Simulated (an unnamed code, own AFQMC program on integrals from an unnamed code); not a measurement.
**AlGeH2 (doublet): AFQMC on the coupled-cluster ladder at scale of all distances = 1.316, cc-pVDZ**

Aim: compute AlGeH2 (doublet) with auxiliary-field quantum Monte Carlo on the same integrals as coupled cluster, and set the energies side by side.

The runs use the unnamed code, Gaussian basis, and an in-house AFQMC program on its integrals; all values are calculated; cc-pVDZ, frozen cores.

Plan: PBE (unrestricted); r2SCAN (unrestricted); PBE0 (unrestricted); B3LYP (unrestricted); wB97M-V (unrestricted); B2PLYP (unrestricted); CCSD(T) on UHF; CCSDT(Q) on UHF; Phaseless AFQMC, CISD trial on UHF; CCSD(T) on ROHF; CCSDT(Q) on ROHF; Phaseless AFQMC, CISD trial on ROHF; Phaseless AFQMC, single-determinant trial on ROHF.

8 further runs of the same task are left out: 1 for a known fault of the program, 7 that didn't finish. Runs told in other sessions of the task aren't counted.

## 1. What is computed

The geometry derives from a PBE0/def2-TZVP stationary point (not a proven minimum). All distances are scaled together. No spin-orbit coupling is included. The filled d shell of Ge may be among the frozen orbitals whatever the setting's name suggests.

4 atoms, charge 0, spin multiplicity 2.

Atoms are counted from 1 here; the program's logs count them from 0.

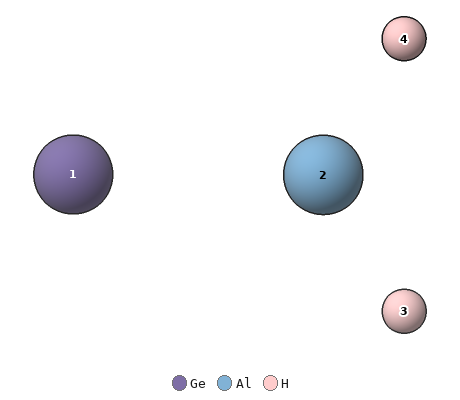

The structure; germanium purple, aluminium light blue, hydrogen pink; atoms are numbered from 1 in the order of the file.

Geometry (Å):

```
Ge    0.0000    0.0000    0.9652
Al    0.0000    0.0000   -2.3435
H     0.0000   -1.8090   -3.4135
H     0.0000    1.8090   -3.4135
```

## 2. PBE (unrestricted)

in.yaml

```yaml
crystal:
  periodic: [false, false, false]
  atoms:
    - {symbol: Ge, position_ang: [0.000000, 0.000000, 0.965202]}
    - {symbol: Al, position_ang: [0.000000, 0.000000, -2.343492]}
    - {symbol: H, position_ang: [0.000000, -1.809009, -3.413503]}
    - {symbol: H, position_ang: [0.000000, 1.809009, -3.413503]}
basis:
  gaussian: {orbitals: cc-pVDZ}
magnetization: {spin_polarized: true, initial_magnetization: 1}
hamiltonian: {xc: {name: PBE}}
output: {orbitals: {seedname: orbitals}}
```

The run is started by

```sh
$ dft run in.yaml --threads 1 --pin off --events-out ev --progress --plain --max-ram 1382MiB
```

The program printed:

```text
Functional definition: PBE
  name "PBE"
  cite "Perdew, Burke & Ernzerhof, Phys. Rev. Lett. 77, 3865 (1996) doi:10.1103/PhysRevLett.77.3865"
  parent pbe
  parameter kappa = 0.804
  parameter beta = 0.06672455060314922
  exchange = pbe_x(kappa = kappa, mu = beta*pi^2/3)
  correlation = pbe_c(beta = beta)
595 factors; integrals over basis functions are off by at most 1.1e-3 eV
mean field evaluation 1: about -63127.8627 eV, gradient 1.2e1 eV
mean field evaluation 2: about -63081.0980 eV, gradient 4.3e1 eV
mean field evaluation 4: about -63129.7526 eV, gradient 4.0e0 eV
mean field evaluation 8: about -63129.9493 eV, gradient 6.5e-2 eV
mean field evaluation 16: about -63129.9495 eV, gradient 1.3e-4 eV
mean field evaluation 32: about -63129.0468 eV, gradient 1.5e-4 eV
mean field evaluation 64: about -63129.2421 eV, gradient 7.5e-1 eV
mean field evaluation 96: about -63127.4383 eV, gradient 3.3e0 eV
mean field evaluation 128: about -63129.0424 eV, gradient 3.5e-1 eV
mean field -63129.94953505 eV, -2319.9828543965 hartree, gradient 3.2e-6 eV, S^2 0.765259; 17 other end points of the search recorded, 0 dependent functions left out
reference -63129.94957493 eV, -2319.9828558619 hartree; 24, 23 occupied and 31, 32 virtual orbitals, 595 factors
Total energy: -63129.94957493 eV, -2319.9828558619 hartree
```

Wall time 10 s (1 thread of Intel Xeon 6975P-C (Granite Rapids), shared host).

From the report: ⟨S²⟩ of the determinant 0.765 (pure doublet: 0.75).

## 3. r2SCAN (unrestricted)

in.yaml: that of step 2 with these lines changed.

```diff
@@ -10,3 +10,2 @@
 magnetization: {spin_polarized: true, initial_magnetization: 1}
-hamiltonian: {xc: {name: PBE}}
-output: {orbitals: {seedname: orbitals}}
+hamiltonian: {xc: {name: r2SCAN}}
```

Same command.

The program printed, shortened:

```text
Functional definition: r2SCAN
  name "r2SCAN"
  cite "Furness, Kaplan, Ning, Perdew & Sun, J. Phys. Chem. Lett. 11, 8208 (2020) doi:10.1021/acs.jpclett.0c02405"
  cite "Furness, Kaplan, Ning, Perdew & Sun, J. Phys. Chem. Lett. 11, 9248 (2020) doi:10.1021/acs.jpclett.0c03077"
  parent r2scan
[...]
595 factors; integrals over basis functions are off by at most 1.1e-3 eV
[...]
mean field -63140.90396553 eV, -2320.3854222915 hartree, gradient 3.4e-6 eV, S^2 0.924945; 21 other end points of the search recorded, 0 dependent functions left out
reference -63140.90397987 eV, -2320.3854228182 hartree; 24, 23 occupied and 31, 32 virtual orbitals, 595 factors
Total energy: -63140.90397987 eV, -2320.3854228182 hartree
```

Run time: 28 s. Hardware: 1 thread of Intel Xeon 6975P-C (Granite Rapids), shared host.

From the report: ⟨S²⟩ of the determinant 0.925 (pure doublet: 0.75).

## 4. PBE0 (unrestricted)

in.yaml: that of step 3 with these lines changed.

```diff
@@ -10,2 +10,3 @@
 magnetization: {spin_polarized: true, initial_magnetization: 1}
-hamiltonian: {xc: {name: r2SCAN}}
+hamiltonian: {xc: {name: PBE0}}
+output: {orbitals: {seedname: orbitals}}
```

The command is unchanged.

The program printed, shortened:

```text
Functional definition: PBE0
  name "PBE0"
  cite "Adamo & Barone, J. Chem. Phys. 110, 6158 (1999) doi:10.1063/1.478522"
  cite "Perdew, Burke & Ernzerhof, Phys. Rev. Lett. 77, 3865 (1996) doi:10.1103/PhysRevLett.77.3865"
  parent pbe
[...]
595 factors; integrals over basis functions are off by at most 1.1e-3 eV
[...]
mean field -63131.80773061 eV, -2320.0511418236 hartree, gradient 6.1e-6 eV, S^2 0.787963; 4 other end points of the search recorded, 0 dependent functions left out
reference -63131.80776047 eV, -2320.0511429210 hartree; 24, 23 occupied and 31, 32 virtual orbitals, 595 factors
Total energy: -63131.80776047 eV, -2320.0511429210 hartree
```

Run time: 3.7 s. Hardware: 1 thread of Intel Xeon 6975P-C (Granite Rapids), shared host.

From the report: ⟨S²⟩ of the determinant 0.788 (pure doublet: 0.75).

## 5. B3LYP (unrestricted)

in.yaml: that of step 4 with these lines changed.

```diff
@@ -10,3 +10,2 @@
 magnetization: {spin_polarized: true, initial_magnetization: 1}
-hamiltonian: {xc: {name: PBE0}}
-output: {orbitals: {seedname: orbitals}}
+hamiltonian: {xc: {name: B3LYP}}
```

The command is unchanged.

The program printed, shortened:

```text
Functional definition: B3LYP
  name "B3LYP"
  cite "Stephens, Devlin, Chabalowski & Frisch, J. Phys. Chem. 98, 11623 (1994) doi:10.1021/j100096a001"
  cite "Becke, Phys. Rev. A 38, 3098 (1988) doi:10.1103/PhysRevA.38.3098"
  cite "Lee, Yang & Parr, Phys. Rev. B 37, 785 (1988) doi:10.1103/PhysRevB.37.785"
  cite "Vosko, Wilk & Nusair, Can. J. Phys. 58, 1200 (1980) doi:10.1139/p80-159"
[...]
595 factors; integrals over basis functions are off by at most 1.1e-3 eV
[...]
mean field -63144.21117973 eV, -2320.5069601717 hartree, gradient 5.1e-6 eV, S^2 0.768532; 7 other end points of the search recorded, 0 dependent functions left out
reference -63144.21142945 eV, -2320.5069693484 hartree; 24, 23 occupied and 31, 32 virtual orbitals, 595 factors
Total energy: -63144.21142945 eV, -2320.5069693484 hartree
```

It took 4.9 s on 1 thread of Intel Xeon 6975P-C (Granite Rapids), shared host.

From the report: ⟨S²⟩ of the determinant 0.769 (pure doublet: 0.75).

## 6. wB97M-V (unrestricted)

in.yaml: that of step 5 with these lines changed.

```diff
@@ -10,2 +10,3 @@
 magnetization: {spin_polarized: true, initial_magnetization: 1}
-hamiltonian: {xc: {name: B3LYP}}
+hamiltonian: {xc: {name: wB97M-V}}
+output: {orbitals: {seedname: orbitals}}
```

Launched as before.

The program printed, shortened:

```text
Functional definition: wB97M-V
  name "wB97M-V"
  cite "Mardirossian & Head-Gordon, J. Chem. Phys. 144, 214110 (2016) doi:10.1063/1.4952647"
  cite "Becke, J. Chem. Phys. 107, 8554 (1997) doi:10.1063/1.475007"
  cite "Vydrov & Van Voorhis, J. Chem. Phys. 133, 244103 (2010) doi:10.1063/1.3521275"
  # Of w^i u^j: cxij and so on, Table III.
[...]
  gx(w, u) = 1 - cx + cx01*u + cx10*w
  gss(w, u) = css00 + css04*u^4 + css10*w + css20*w^2 + css43*w^4*u^3
  gos(w, u) = cos00 + cos10*w + (cos20 + cos21*u)*w^2 + (cos60 + cos61*u)*w^6
[...]
      + integral(e_c_pw_mod_opposite_spin*gos(b97_w_opposite, b97_u_opposite)) + vv10(b, c)
595 factors; integrals over basis functions are off by at most 1.1e-3 eV
187 factors; integrals over basis functions are off by at most 1.1e-5 eV
[...]
mean field -63138.17741633 eV, -2320.2852234563 hartree, gradient 5.3e-6 eV, S^2 0.820225; 4 other end points of the search recorded, 0 dependent functions left out
reference -63138.17746131 eV, -2320.2852251092 hartree; 24, 23 occupied and 31, 32 virtual orbitals, 595 factors
Total energy: -63138.17746131 eV, -2320.2852251092 hartree
```

Run time: 14 s. Hardware: 1 thread of Intel Xeon 6975P-C (Granite Rapids), shared host; peak memory 0.28 GiB.

From the report: ⟨S²⟩ of the determinant 0.820 (pure doublet: 0.75).

## 7. B2PLYP (unrestricted)

in.yaml: that of step 6 with these lines changed.

```diff
@@ -10,3 +10,3 @@
 magnetization: {spin_polarized: true, initial_magnetization: 1}
-hamiltonian: {xc: {name: wB97M-V}}
-output: {orbitals: {seedname: orbitals}}
+hamiltonian: {xc: {name: B2PLYP}}
+correlation: {electrons: outside_noble_gas}
```

The command is unchanged.

The program printed, shortened:

```text
Functional definition: B2PLYP
  name "B2PLYP"
  cite "Grimme, J. Chem. Phys. 124, 034108 (2006) doi:10.1063/1.2148954"
  cite "Becke, Phys. Rev. A 38, 3098 (1988) doi:10.1103/PhysRevA.38.3098"
  cite "Lee, Yang & Parr, Phys. Rev. B 37, 785 (1988) doi:10.1103/PhysRevB.37.785"
[...]
595 factors; integrals over basis functions are off by at most 1.1e-3 eV
[...]
mean field -63126.18428113 eV, -2319.8444838671 hartree, gradient 9.6e-7 eV, S^2 0.914556; 8 other end points of the search recorded, 0 dependent functions left out
19 core orbitals not correlated: weight in the atoms' cores, before any rotation towards them, 1.000 or more for the frozen orbitals, at most 0.000 for the correlated occupied ones
reference -63126.18443919 eV, -2319.8444896756 hartree; 5, 4 occupied and 31, 32 virtual orbitals, 595 factors
second order -4.29991544 eV of doubles, -0.00000000 eV of singles
Total energy: -63127.34541636 eV, -2319.8871547996 hartree
```

Run time: 7.5 s. Hardware: 1 thread of Intel Xeon 6975P-C (Granite Rapids), shared host.

From the report: ⟨S²⟩ of the determinant 0.915 (pure doublet: 0.75).

## 8. CCSD(T) on UHF

in.yaml: that of step 7 with these lines changed.

```diff
@@ -10,3 +10,2 @@
 magnetization: {spin_polarized: true, initial_magnetization: 1}
-hamiltonian: {xc: {name: B2PLYP}}
-correlation: {electrons: outside_noble_gas}
+correlation: {method: ccsd_t, electrons: outside_noble_gas, hamiltonian_folder: ham}
```

The command is unchanged.

The program printed, shortened:

```text
Functional definition: HF
  name "HF"
  cite "Fock, Z. Phys. 61, 126 (1930) doi:10.1007/BF01340294"
  parent pbe
[...]
595 factors; integrals over basis functions are off by at most 1.1e-3 eV
[...]
mean field -63083.23670847 eV, -2318.2661896826 hartree, gradient 2.3e-6 eV, S^2 1.336145; 32 other end points of the search recorded, 0 dependent functions left out
determinant -63083.23670847 eV, -2318.2661896826 hartree, with singles and doubles -63087.49585102 eV, -2318.4227102844 hartree
determinant -63083.17535673 eV, -2318.2639350479 hartree, with singles and doubles -63087.43343028 eV, -2318.4204163646 hartree
determinant -63083.02977699 eV, -2318.2585850910 hartree, with singles and doubles -63087.44453734 eV, -2318.4208245414 hartree
determinant -63082.88998813 eV, -2318.2534479451 hartree, with singles and doubles -63086.81690952 eV, -2318.3977596446 hartree
[...]
determinant -63083.17535673 eV, -2318.2639350479 hartree, with singles and doubles -63087.44597650 eV, -2318.4208774298 hartree
determinant -63083.02977699 eV, -2318.2585850910 hartree, with singles and doubles -63087.46346426 eV, -2318.4215200929 hartree
determinant -63082.97987897 eV, -2318.2567513726 hartree, with singles and doubles -63087.51864146 eV, -2318.4235478176 hartree
determinant -63082.97987897 eV, -2318.2567513726 hartree, with singles and doubles -63087.52257246 eV, -2318.4236922793 hartree
19 core orbitals not correlated: weight in the atoms' cores, before any rotation towards them, 1.000 or more for the frozen orbitals, at most 0.000 for the correlated occupied ones
reference -63083.23670847 eV, -2318.2661896826 hartree; 5, 4 occupied and 31, 32 virtual orbitals, 595 factors
second order -2.92276326 eV of doubles, -0.00000000 eV of singles
cycle   1  -4.27415203 eV  change   -3.4e-6 eV  update   4.5e-6
perturbative correction -0.15923405 eV, -0.0058517436 hartree
Total energy: -63087.67009455 eV, -2318.4291136162 hartree
```

Run time: 29 s. Hardware: 1 thread of Intel Xeon 6975P-C (Granite Rapids), shared host.

From the report: ⟨S²⟩ of the determinant 1.336 (pure doublet: 0.75); correlation -4.4334 eV; T1 0.070; largest double amplitude 0.17. The determinant of CCSD(T) (⟨S²⟩ 1.34) is far from a pure spin state, so its energy mixes those of several spin states; high orders of coupled cluster remove much of that, low ones don't.

This run also writes the integrals to the folder ham.

## 9. CCSDT(Q) on UHF

in.yaml: that of step 8 with these lines changed.

```diff
@@ -10,2 +10,2 @@
 magnetization: {spin_polarized: true, initial_magnetization: 1}
-correlation: {method: ccsd_t, electrons: outside_noble_gas, hamiltonian_folder: ham}
+correlation: {method: ccsdt_q, electrons: outside_noble_gas}
```

Launched as before.

The program printed, shortened:

```text
Functional definition: HF
  name "HF"
  cite "Fock, Z. Phys. 61, 126 (1930) doi:10.1007/BF01340294"
  parent pbe
[...]
1034 factors; integrals over basis functions are off by at most 2.1e-7 eV
[...]
mean field -63083.23671439 eV, -2318.2661899003 hartree, gradient 3.2e-6 eV, S^2 1.336154; 31 other end points of the search recorded, 0 dependent functions left out
determinant -63083.23671439 eV, -2318.2661899003 hartree, with singles and doubles -63087.49585718 eV, -2318.4227105109 hartree
determinant -63083.17536366 eV, -2318.2639353024 hartree, with singles and doubles -63087.43343718 eV, -2318.4204166183 hartree
determinant -63083.02978195 eV, -2318.2585852734 hartree, with singles and doubles -63087.44454068 eV, -2318.4208246641 hartree
determinant -63082.88999916 eV, -2318.2534483504 hartree, with singles and doubles -63086.81692508 eV, -2318.3977602164 hartree
[...]
determinant -63083.02978195 eV, -2318.2585852734 hartree, with singles and doubles -63087.46346975 eV, -2318.4215202947 hartree
determinant -63082.97987823 eV, -2318.2567513454 hartree, with singles and doubles -63087.51864932 eV, -2318.4235481066 hartree
determinant -63082.97987823 eV, -2318.2567513454 hartree, with singles and doubles -63087.52258071 eV, -2318.4236925823 hartree
19 core orbitals not correlated: weight in the atoms' cores, before any rotation towards them, 1.000 or more for the frozen orbitals, at most 0.000 for the correlated occupied ones
reference -63083.23671439 eV, -2318.2661899003 hartree; 5, 4 occupied and 31, 32 virtual orbitals, 1034 factors
second order -2.92281606 eV of doubles, -0.00000000 eV of singles
cycle   1  -3.64965487 eV  change   -7.3e-1 eV  update   1.0e-1
[...]
cycle  29  -4.52229126 eV  change   -2.1e-7 eV  update   5.2e-7
perturbative correction -0.01537488 eV, -0.0005650165 hartree
Total energy: -63087.77438053 eV, -2318.4329460553 hartree
```

Wall time 58 s (1 thread of Intel Xeon 6975P-C (Granite Rapids), shared host).

From the report: ⟨S²⟩ of the determinant 1.336 (pure doublet: 0.75); correlation -4.5377 eV; T1 0.087; largest double amplitude 0.23. The determinant of CCSDT(Q) (⟨S²⟩ 1.34) is far from a pure spin state, so its energy mixes those of several spin states; high orders of coupled cluster remove much of that, low ones don't.

## 10. Phaseless AFQMC, CISD trial on UHF

It reads the integrals that the CCSD(T) run on this determinant wrote.

The run is started by

```sh
$ afqmc ham --method phaseless --trial cisd --walkers 60 --populations 1 --least-time 40 --time-step 0.005 --steps-per-block 50 --equilibration-blocks 40 --max-blocks 300 --target-error 0.00072 --factor-cut 1e-05 --start spin_pure --seed 862 --release-times 0.24,0.51,0.99,1.62,2.4 --release-step 0.03 --release-every 4 --taylor-order 6
```

The program printed:

```text
orbitals 36  electrons 5 4  factors 250 of 595
reference energy -2318.26618968 Eh
CCSD correlation -0.15707189 Eh in 18 cycles, weight of the determinant in the CISD state 0.7635
energy of the start -2318.403239 Eh
 block  time / (1/Eh)  mean weight  energy / Eh
     1     0.250  0.9998  -2318.408434
     2     0.500  1.0002  -2318.413617
     3     0.750  1.0006  -2318.417459
     4     1.000  0.9982  -2318.423267
     5     1.250  0.9991  -2318.423510
     6     1.500  1.0002  -2318.425887
     7     1.750  1.0012  -2318.424328
     8     2.000  1.0000  -2318.425577
     9     2.250  1.0012  -2318.427712
    10     2.500  0.9998  -2318.427424
    11     2.750  0.9994  -2318.426431
    16     4.000  0.9994  -2318.430071
    21     5.250  0.9997  -2318.431702
    26     6.500  0.9989  -2318.432073
    31     7.750  1.0009  -2318.428029
    36     9.000  0.9995  -2318.436167
    41    10.250  1.0008  -2318.430546
    46    11.500  1.0002  -2318.434406
    51    12.750  0.9995  -2318.433012
    56    14.000  0.9994  -2318.430149
    61    15.250  1.0009  -2318.429807
    66    16.500  1.0012  -2318.439430
    71    17.750  0.9992  -2318.434125
    76    19.000  1.0004  -2318.430971
    81    20.250  1.0008  -2318.431247
    86    21.500  0.9996  -2318.431013
    91    22.750  1.0005  -2318.428169
    96    24.000  0.9986  -2318.427295
   101    25.250  0.9991  -2318.429641
   106    26.500  0.9999  -2318.432643
   111    27.750  0.9994  -2318.424854
   116    29.000  0.9996  -2318.427514
   121    30.250  1.0001  -2318.426710
   126    31.500  1.0022  -2318.434173
   131    32.750  0.9988  -2318.440823
   136    34.000  1.0008  -2318.436280
   141    35.250  0.9993  -2318.429149
   146    36.500  1.0016  -2318.429860
   151    37.750  1.0006  -2318.430762
   156    39.000  1.0005  -2318.437661
   161    40.250  1.0015  -2318.433555
   166    41.500  1.0010  -2318.430501
   171    42.750  1.0009  -2318.431466
   176    44.000  0.9988  -2318.439104
   181    45.250  1.0012  -2318.432973
   186    46.500  0.9993  -2318.438506
   191    47.750  0.9977  -2318.432769
   196    49.000  0.9972  -2318.425555
blocks merged  error / Eh  count
     1  0.000276  160
     2  0.000347  80
     4  0.000441  40
     8  0.000548  20
    16  0.000583  10
released: time / (1/Eh)  energy / Eh  error  mean overlap
  0.24  -2318.431206  0.000565  1.0178
  0.51  -2318.431635  0.000472  1.0144
  0.99  -2318.432123  0.000769  1.0240
  1.62  -2318.432953  0.000794  1.0182
  2.40  -2318.432151  0.000848  1.0336
energy -2318.431769 +/- 0.000548 Eh
```

Energy -63087.7424 ± 0.0149 eV. Caveats: constraint bias not in the error.

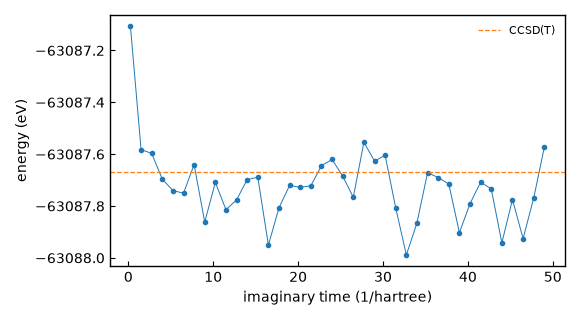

Block energies along the walk.

## 11. CCSD(T) on ROHF

in.yaml: that of step 9 with these lines changed.

```diff
@@ -9,3 +9,3 @@
   gaussian: {orbitals: cc-pVDZ}
-magnetization: {spin_polarized: true, initial_magnetization: 1}
-correlation: {method: ccsdt_q, electrons: outside_noble_gas}
+magnetization: {spin_polarized: false, initial_magnetization: 1}
+correlation: {method: ccsd_t, electrons: outside_noble_gas, hamiltonian_folder: ham}
```

The run is started by

```sh
$ dft run in.yaml --threads 1 --pin off --events-out ev --progress --plain --max-ram 1382MiB
```

The program printed, shortened:

```text
Functional definition: HF
  name "HF"
  cite "Fock, Z. Phys. 61, 126 (1930) doi:10.1007/BF01340294"
  parent pbe
[...]
595 factors; integrals over basis functions are off by at most 1.1e-3 eV
[...]
mean field -63082.90302038 eV, -2318.2539268715 hartree, gradient 2.3e-6 eV, S^2 0.750000; 11 other end points of the search recorded, 0 dependent functions left out
[...]
determinant -63082.90302038 eV, -2318.2539268715 hartree, with singles and doubles -63087.52547151 eV, -2318.4237988175 hartree
determinant -63082.84502954 eV, -2318.2517957473 hartree, with singles and doubles -63087.46000604 eV, -2318.4213930058 hartree
determinant -63081.31761840 eV, -2318.1956644235 hartree, with singles and doubles -63085.94150152 eV, -2318.3655889938 hartree
determinant -63081.12217531 eV, -2318.1884820224 hartree, with singles and doubles -63085.68419797 eV, -2318.3561332629 hartree
[...]
determinant -63079.73367627 eV, -2318.1374556238 hartree, with singles and doubles -63085.11256153 eV, -2318.3351260112 hartree
determinant -63082.90302038 eV, -2318.2539268715 hartree, with singles and doubles -63087.52596193 eV, -2318.4238168401 hartree
determinant -63082.84502954 eV, -2318.2517957473 hartree, with singles and doubles -63087.46047157 eV, -2318.4214101136 hartree
unrestricted determinant -63083.23670847 eV, -2318.2661896826 hartree, S^2 1.3361
19 core orbitals not correlated: weight in the atoms' cores, before any rotation towards them, 1.000 or more for the frozen orbitals, at most 0.000 for the correlated occupied ones
reference -63082.90302038 eV, -2318.2539268715 hartree; 5, 4 occupied and 31, 32 virtual orbitals, 595 factors
second order -3.36588164 eV of doubles, -0.05528092 eV of singles
cycle   1  -4.62294432 eV  change   -2.8e-6 eV  update   4.4e-6
perturbative correction -0.17366352 eV, -0.0063820168 hartree
Total energy: -63087.69962822 eV, -2318.4301989585 hartree
```

It took 16 s on 1 thread of Intel Xeon 6975P-C (Granite Rapids), shared host.

From the report: correlation -4.7966 eV; T1 0.032; largest double amplitude 0.18.

This run also writes the integrals to the folder ham.

(Part 1 of 2 ends here.)
